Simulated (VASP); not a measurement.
# Atoms in EuZn₂P₂

EuZn₂P₂ (space group P3̄m1, No. 164), with a = 4.031 Å and c = 6.853 Å. This is the relaxed structure, by PBEsol+U in VASP.

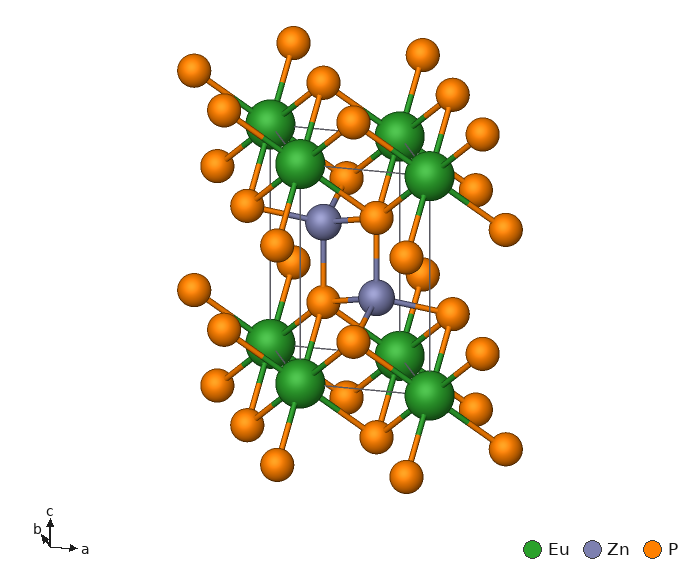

The frame is the conventional cell. Atoms beyond the cell are drawn where they complete the neighbours of those inside.

Each Eu has six P neighbours, 2.97 Å away, at the corners of an octahedron. Around each Zn lie four P, at the corners of a tetrahedron, 2.42–2.50 Å away. The EuP₆ octahedra share edges with one another. The ZnP₄ tetrahedra share edges and corners with one another. Each P is bound to three Eu and four Zn. The bonds link all atoms into one three-dimensional net.

With 1 formula unit in a cell of 96.4 Å³ the density is 5.93 g/cm³.

Run time: 2.9 min on 4 MPI ranks of Intel Xeon 6975P-C (Granite Rapids), shared host (VASP, cell relaxation, PBEsol+U, spin-polarised, EuZn2P2, 5 atoms, k-mesh 6×6×4, cutoff 450 eV).
